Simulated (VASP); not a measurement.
# Band structure of SnPt₃, by element

SnPt₃ (space group Pm3̄m, No. 221), a = 4.000 Å. Calculated in VASP with the LDA functional (8 × 8 × 8 k-points). The size of the dots shows how much of each state lies on each element, as shares of the weight projected on atoms.

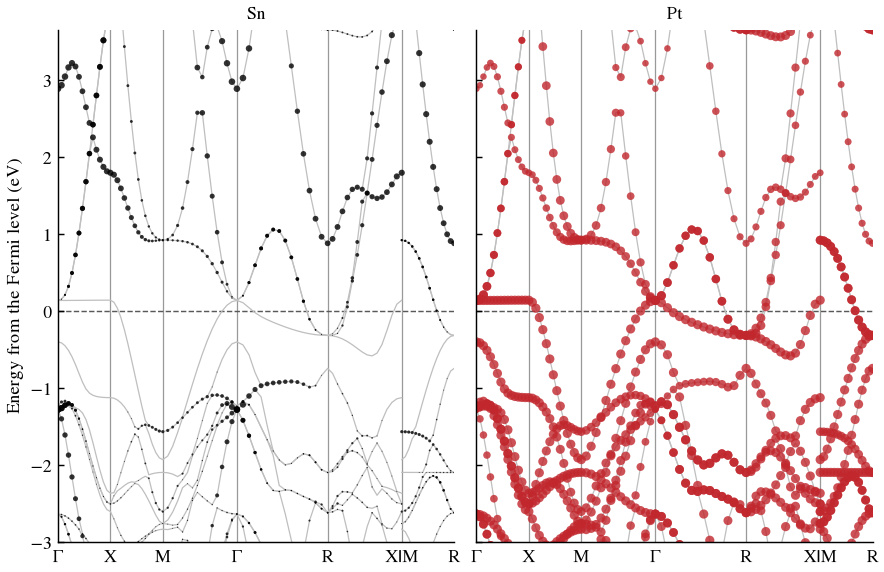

Within 0.3 eV of the Fermi level the states on these lines have 98 % of their weight on Pt and 2 % on Sn. No spin–orbit coupling is included, which for Pt and Sn changes the bands noticeably.

The run (VASP, SCF and bands, LDA, SnPt3, 4 atoms, k-mesh 8×8×8, cutoff 400 eV) took 16 s on 4 MPI ranks of Intel Xeon 6975P-C (Granite Rapids), shared host.
